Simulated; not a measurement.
# TiCH₂+ (doublet): correlated methods under varied settings at a displaced geometry (v2)

What do other methods and options give for TiCH₂+ (doublet) at this geometry, and how long do they take?

The runs use an electronic-structure code, Gaussian basis; the settings change from run to run.

11 further runs of the same task are left out: 5 that didn't finish, 6 set aside as unsound or not needed. Runs told in other sessions of the task aren't counted.

### 1 What is computed

The geometry is a PBE0/def2-TZVP stationary point (not a proven minimum) with its atoms shifted at random (size 0.100 Å).

4 atoms, charge 1, spin multiplicity 2.

Atoms are counted from 1 here; the program's logs count them from 0.

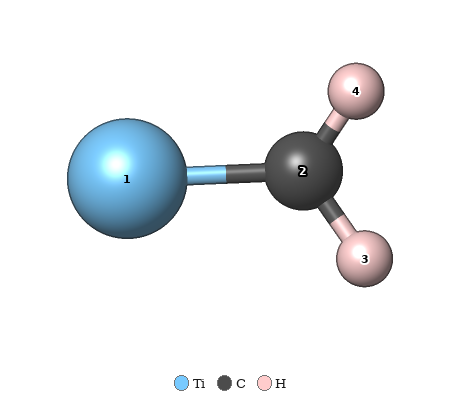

The structure; titanium blue, carbon dark grey, hydrogen pink; atoms are numbered from 1 in the order of the file.

### 2 MP2 on ROHF/6-31G

Input file in.yaml:

```yaml
crystal:
  periodic: [false, false, false]
  atoms:
    - {symbol: Ti, position_ang: [0.033516, 0.000058, 0.438802]}
    - {symbol: C, position_ang: [-0.131359, 0.008432, -1.410666]}
    - {symbol: H, position_ang: [-0.054738, -0.936475, -2.023642]}
    - {symbol: H, position_ang: [0.028370, 0.833222, -2.005428]}
basis:
  gaussian: {orbitals: 6-31G}
total_charge: 1
magnetization: {spin_polarized: false, initial_magnetization: 1}
correlation: {method: mp2, electrons: outside_noble_gas}
scf: {lower_state_search: full}
```

Started as:

```sh
dft run in.yaml --threads 1 --pin off --events-out ev --progress --plain --max-ram 2393MiB
```

Output (excerpt; [...] marks lines left out):

```text
Functional definition: HF
  name "HF"
  cite "Fock, Z. Phys. 61, 126 (1930) doi:10.1007/BF01340294"
  parent pbe
[...]
595 factors; integrals over basis functions are off by at most 2.6e-4 eV
[...]
mean field -24136.61535980 eV, -887.0042540872 hartree, gradient 3.8e-6 eV, S^2 0.750000; 20 other end points of the search recorded, 0 dependent functions left out
[...]
unrestricted determinant -24138.15023336 eV, -887.0606596501 hartree, S^2 1.5923
10 core orbitals not correlated: weight in the atoms' cores, before any rotation towards them, 0.997 or more for the frozen orbitals, at most 0.001 for the correlated occupied ones
reference -24136.61535980 eV, -887.0042540872 hartree; 5, 4 occupied and 27, 28 virtual orbitals, 595 factors
second order -4.41891975 eV of doubles, -0.00918444 eV of singles
Total energy: -24141.04346399 eV, -887.1669839148 hartree
```

Wall time 6 s (1 thread of Arm Neoverse V1, shared host).

### 3 HF (UHF)/def2-mTZVP

in.yaml, as its differences from that of step 2:

```diff
@@ -8,6 +8,6 @@
 basis:
-  gaussian: {orbitals: 6-31G}
+  gaussian: {orbitals: def2-mTZVP}
 total_charge: 1
-magnetization: {spin_polarized: false, initial_magnetization: 1}
-correlation: {method: mp2, electrons: outside_noble_gas}
-scf: {lower_state_search: full}
+magnetization: {spin_polarized: true, initial_magnetization: 1}
+hamiltonian: {xc: hf}
+output: {forces: true, orbitals: {seedname: orbitals}}
```

Launched as before.

Output (excerpt; [...] marks lines left out):

```text
Functional definition: HF
  name "HF"
  cite "Fock, Z. Phys. 61, 126 (1930) doi:10.1007/BF01340294"
  parent pbe
[...]
586 factors; integrals over basis functions are off by at most 1.1e-3 eV
[...]
mean field -24140.47071895 eV, -887.1459359226 hartree, gradient 6.1e-6 eV, S^2 1.602308; 11 other end points of the search recorded, 0 dependent functions left out
[...]
reference -24140.47071895 eV, -887.1459359226 hartree; 15, 14 occupied and 43, 44 virtual orbitals, 586 factors
Total energy: -24140.47071895 eV, -887.1459359226 hartree
Atom 0 at     0.033516     0.000058     0.438802 Å, force     0.258932    -0.127450     4.619511 eV/Å
Atom 1 at    -0.131359     0.008432    -1.410666 Å, force    -0.130242    -2.729826    -3.697505 eV/Å
Atom 2 at    -0.054738    -0.936475    -2.023642 Å, force    -0.252821     1.158389     0.653823 eV/Å
Atom 3 at     0.028370     0.833222    -2.005428 Å, force     0.124130     1.698888    -1.575829 eV/Å
Dipole moment:     0.154677     0.007885     1.080851 e Å
```

Run time: 11 s. Hardware: 1 thread of Arm Neoverse V1, shared host.

From the report: ⟨S²⟩ of the determinant 1.602 (pure doublet: 0.75). The determinant of HF (⟨S²⟩ 1.60) is far from a pure spin state, so its energy mixes those of several spin states; that is harmless only where they are near-degenerate.

### 4 MP2 on ROHF/6-31G*

in.yaml, as its differences from that of step 3:

```diff
@@ -8,6 +8,5 @@
 basis:
-  gaussian: {orbitals: def2-mTZVP}
+  gaussian: {orbitals: "6-31G*"}
 total_charge: 1
-magnetization: {spin_polarized: true, initial_magnetization: 1}
-hamiltonian: {xc: hf}
-output: {forces: true, orbitals: {seedname: orbitals}}
+magnetization: {spin_polarized: false, initial_magnetization: 1}
+correlation: {method: mp2, electrons: outside_noble_gas}
```

Same command.

Output (excerpt; [...] marks lines left out):

```text
Functional definition: HF
  name "HF"
  cite "Fock, Z. Phys. 61, 126 (1930) doi:10.1007/BF01340294"
  parent pbe
[...]
574 factors; integrals over basis functions are off by at most 1.2e-3 eV
[...]
mean field -24136.96250884 eV, -887.0170115791 hartree, gradient 2.4e-6 eV, S^2 0.750000; 13 other end points of the search recorded, 0 dependent functions left out
[...]
unrestricted determinant -24138.57301825 eV, -887.0761967083 hartree, S^2 1.6103
10 core orbitals not correlated: weight in the atoms' cores, before any rotation towards them, 0.997 or more for the frozen orbitals, at most 0.001 for the correlated occupied ones
reference -24136.96250884 eV, -887.0170115791 hartree; 5, 4 occupied and 40, 41 virtual orbitals, 574 factors
second order -5.65616694 eV of doubles, -0.00921301 eV of singles
Total energy: -24142.62788879 eV, -887.2252104522 hartree
```

Wall time 5.5 s (1 thread of Arm Neoverse V1, shared host).

### 5 MP2 on UHF/def2-SVP

in.yaml, as its differences from that of step 4:

```diff
@@ -8,5 +8,6 @@
 basis:
-  gaussian: {orbitals: "6-31G*"}
+  gaussian: {orbitals: def2-SVP}
 total_charge: 1
-magnetization: {spin_polarized: false, initial_magnetization: 1}
+magnetization: {spin_polarized: true, initial_magnetization: 1}
 correlation: {method: mp2, electrons: outside_noble_gas}
+output: {forces: true}
```

The command is unchanged.

Output (excerpt; [...] marks lines left out):

```text
Functional definition: HF
  name "HF"
  cite "Fock, Z. Phys. 61, 126 (1930) doi:10.1007/BF01340294"
  parent pbe
[...]
600 factors; integrals over basis functions are off by at most 1.3e-3 eV
[...]
mean field -24136.58595671 eV, -887.0031735434 hartree, gradient 1.6e-6 eV, S^2 1.607875; 16 other end points of the search recorded, 0 dependent functions left out
10 core orbitals not correlated: weight in the atoms' cores, before any rotation towards them, 0.996 or more for the frozen orbitals, at most 0.002 for the correlated occupied ones
reference -24136.58595671 eV, -887.0031735434 hartree; 5, 4 occupied and 40, 41 virtual orbitals, 600 factors
second order -4.12046358 eV of doubles, -0.00000000 eV of singles
[...]
Total energy: -24140.70642028 eV, -887.1545977869 hartree
Atom 0 at     0.033516     0.000058     0.438802 Å, force     0.087093    -0.169843     2.742378 eV/Å
Atom 1 at    -0.131359     0.008432    -1.410666 Å, force    -0.060752    -2.884929    -1.325409 eV/Å
Atom 2 at    -0.054738    -0.936475    -2.023642 Å, force    -0.240184     0.689872     0.537878 eV/Å
Atom 3 at     0.028370     0.833222    -2.005428 Å, force     0.213844     2.364900    -1.954847 eV/Å
Dipole moment:     0.160427     0.011323     1.002661 e Å
```

It took 11 s on 1 thread of Arm Neoverse V1, shared host.

From the report: ⟨S²⟩ of the determinant 1.608 (pure doublet: 0.75). The determinant of MP2 (⟨S²⟩ 1.61) is far from a pure spin state, so its energy mixes those of several spin states; that is harmless only where they are near-degenerate.

### 6 NEVPT4(SD)(7,4)/STO-3G

in.yaml, as its differences from that of step 5:

```diff
@@ -8,6 +8,5 @@
 basis:
-  gaussian: {orbitals: def2-SVP}
+  gaussian: {orbitals: STO-3G}
 total_charge: 1
-magnetization: {spin_polarized: true, initial_magnetization: 1}
-correlation: {method: mp2, electrons: outside_noble_gas}
-output: {forces: true}
+magnetization: {spin_polarized: false, initial_magnetization: 1}
+correlation: {method: fic_nevpt4_sd, electrons: outside_noble_gas, active_space: {window: {electrons: 7, orbitals: 4}}}
```

Launched as before.

Output (excerpt; [...] marks lines left out):

```text
Functional definition: HF
  name "HF"
  cite "Fock, Z. Phys. 61, 126 (1930) doi:10.1007/BF01340294"
  parent pbe
[...]
333 factors; integrals over basis functions are off by at most 1.6e-4 eV
[...]
mean field -23891.59700955 eV, -877.9999957949 hartree, gradient 2.2e-6 eV, S^2 0.750000; 1 other end points of the search recorded, 0 dependent functions left out
reference -23891.59700955 eV, -877.9999957949 hartree; 15, 14 occupied and 10, 11 virtual orbitals, 333 factors
state -23891.59700955 eV, -877.9999957949 hartree
state -23891.59700955 eV, -877.9999957949 hartree; corrected -23894.45919195 eV, -878.1051790581 hartree
WARN: 3 active orbitals are nearly empty or full. The corrections depend on them more than the energy does, and are more stable in an active space without them
Total energy: -23894.45919195 eV, -878.1051790581 hartree
```

Wall time 0.69 s (1 thread of Arm Neoverse V1, shared host).

From the report: 4 determinants; active occupations 2.00, 2.00, 2.00, 1.00. The report marks this result as in doubt.

### 7 BCCD(T) on ROHF/def2-SVP

in.yaml, as its differences from that of step 6:

```diff
@@ -8,5 +8,7 @@
 basis:
-  gaussian: {orbitals: STO-3G}
+  gaussian: {orbitals: def2-SVP}
 total_charge: 1
 magnetization: {spin_polarized: false, initial_magnetization: 1}
-correlation: {method: fic_nevpt4_sd, electrons: outside_noble_gas, active_space: {window: {electrons: 7, orbitals: 4}}}
+correlation: {method: bccd_t, electrons: outside_noble_gas, diis_vectors: 4}
+scf: {lower_state_search: full}
+output: {forces: true}
```

Launched as before.

Output (excerpt; [...] marks lines left out):

```text
Functional definition: HF
  name "HF"
  cite "Fock, Z. Phys. 61, 126 (1930) doi:10.1007/BF01340294"
  parent pbe
[...]
600 factors; integrals over basis functions are off by at most 1.3e-3 eV
[...]
mean field -24135.05028710 eV, -886.9467387264 hartree, gradient 2.2e-7 eV, S^2 0.750000; 34 other end points of the search recorded, 0 dependent functions left out
[...]
determinant -24135.05028710 eV, -886.9467387264 hartree, with singles and doubles -24141.68619430 eV, -887.1906038177 hartree
determinant -24135.00060177 eV, -886.9449128239 hartree, with singles and doubles -24141.63092964 eV, -887.1885728792 hartree
determinant -24134.55663923 eV, -886.9285975017 hartree, with singles and doubles -24141.18424614 eV, -887.1721575633 hartree
determinant -24134.48001384 eV, -886.9257815703 hartree, with singles and doubles -24139.69334942 eV, -887.1173681193 hartree
[...]
10 core orbitals not correlated: weight in the atoms' cores, before any rotation towards them, 0.997 or more for the frozen orbitals, at most 0.001 for the correlated occupied ones
reference -24135.05028710 eV, -886.9467387264 hartree; 5, 4 occupied and 40, 41 virtual orbitals, 600 factors
second order -5.88398804 eV of doubles, -0.00936234 eV of singles
cycle   1  -6.51078536 eV  change    1.4e-1 eV  update   3.0e-2
[...]
cycle  63  -6.58948978 eV  change   -2.1e-8 eV  update   2.5e-8
perturbative correction -0.43810250 eV, -0.0160999698 hartree
[...]
Total energy: -24142.07787938 eV, -887.2049979792 hartree
Atom 0 at     0.033516     0.000058     0.438802 Å, force    -0.087751    -0.043947     0.687215 eV/Å
Atom 1 at    -0.131359     0.008432    -1.410666 Å, force     0.118207    -3.114439     0.638025 eV/Å
Atom 2 at    -0.054738    -0.936475    -2.023642 Å, force    -0.271700     0.490906     0.491558 eV/Å
Atom 3 at     0.028370     0.833222    -2.005428 Å, force     0.241244     2.667480    -1.816798 eV/Å
Dipole moment:     0.171792    -0.009759     1.005207 e Å
```

Wall time 86 s (1 thread of Arm Neoverse V1, shared host); peak memory 0.29 GiB.

From the report: correlation -7.0276 eV; largest double amplitude 0.12.

### 8 BCCD on ROHF/def2-SVP

in.yaml, as its differences from that of step 7:

```diff
@@ -11,4 +11,2 @@
 magnetization: {spin_polarized: false, initial_magnetization: 1}
-correlation: {method: bccd_t, electrons: outside_noble_gas, diis_vectors: 4}
-scf: {lower_state_search: full}
-output: {forces: true}
+correlation: {method: bccd, electrons: outside_noble_gas}
```

Launched as before.

Output (excerpt; [...] marks lines left out):

```text
Functional definition: HF
  name "HF"
  cite "Fock, Z. Phys. 61, 126 (1930) doi:10.1007/BF01340294"
  parent pbe
[...]
600 factors; integrals over basis functions are off by at most 1.3e-3 eV
[...]
mean field -24135.05028710 eV, -886.9467387264 hartree, gradient 2.2e-7 eV, S^2 0.750000; 27 other end points of the search recorded, 0 dependent functions left out
[...]
determinant -24135.05028710 eV, -886.9467387264 hartree, with singles and doubles -24141.68619430 eV, -887.1906038177 hartree
determinant -24135.00060177 eV, -886.9449128239 hartree, with singles and doubles -24141.63092964 eV, -887.1885728792 hartree
determinant -24134.55663923 eV, -886.9285975017 hartree, with singles and doubles -24141.18424614 eV, -887.1721575633 hartree
determinant -24134.48001384 eV, -886.9257815703 hartree, with singles and doubles -24139.69334942 eV, -887.1173681193 hartree
[...]
determinant -24134.70467160 eV, -886.9340375908 hartree, with singles and doubles -24141.60397336 eV, -887.1875822542 hartree
determinant -24134.70467160 eV, -886.9340375908 hartree, with singles and doubles -24141.65881385 eV, -887.1895976048 hartree
unrestricted determinant -24136.58595671 eV, -887.0031735434 hartree, S^2 1.6079
10 core orbitals not correlated: weight in the atoms' cores, before any rotation towards them, 0.997 or more for the frozen orbitals, at most 0.001 for the correlated occupied ones
reference -24135.05028710 eV, -886.9467387264 hartree; 5, 4 occupied and 40, 41 virtual orbitals, 600 factors
second order -5.88398804 eV of doubles, -0.00936234 eV of singles
cycle   1  -6.51078536 eV  change    1.4e-1 eV  update   3.0e-2
[...]
cycle  25  -6.58949306 eV  change    9.0e-6 eV  update   1.1e-5
WARN: the results are in doubt because among natural orbitals full CI differs from the method by -0.148 eV
Total energy: -24141.63978017 eV, -887.1888981300 hartree
In doubt: among natural orbitals full CI differs from the method by -0.148 eV
```

It took 53 s on 1 thread of Arm Neoverse V1, shared host.

From the report: correlation -6.5895 eV; largest double amplitude 0.12. The program marks this result as in doubt; its last lines say why.

### 9 All runs side by side

 † marks a result that the program doubts.

```tsv
level	correlated	functions	energy (eV)	time
MP2 on ROHF/6-31G	outside noble gas	42	-24141.0435	6 s
HF (UHF)/def2-mTZVP		58	-24140.4707	11 s
MP2 on ROHF/6-31G*	outside noble gas	55	-24142.6279	5.5 s
MP2 on UHF/def2-SVP	outside noble gas	55	-24140.7064	11 s
NEVPT4(SD)(7,4)/STO-3G †	outside noble gas	25	-23894.4592	0.69 s
BCCD(T) on ROHF/def2-SVP	outside noble gas	55	-24142.0779	86 s
BCCD on ROHF/def2-SVP †	outside noble gas	55	-24141.6398	53 s
```

### 10 Outcome

| quantity | value |
| --- | --- |
| runs | 7 |
| quickest | NEVPT4(SD)(7,4)/STO-3G †, 0.69 s |
| slowest | BCCD(T) on ROHF/def2-SVP, 86 s |

Total energies in different bases, with other cores or another treatment of relativity can't be set against each other. BCCD(T) on ROHF/def2-SVP took 124 times as long as NEVPT4(SD)(7,4)/STO-3G †; the jobs differ in more than the method.
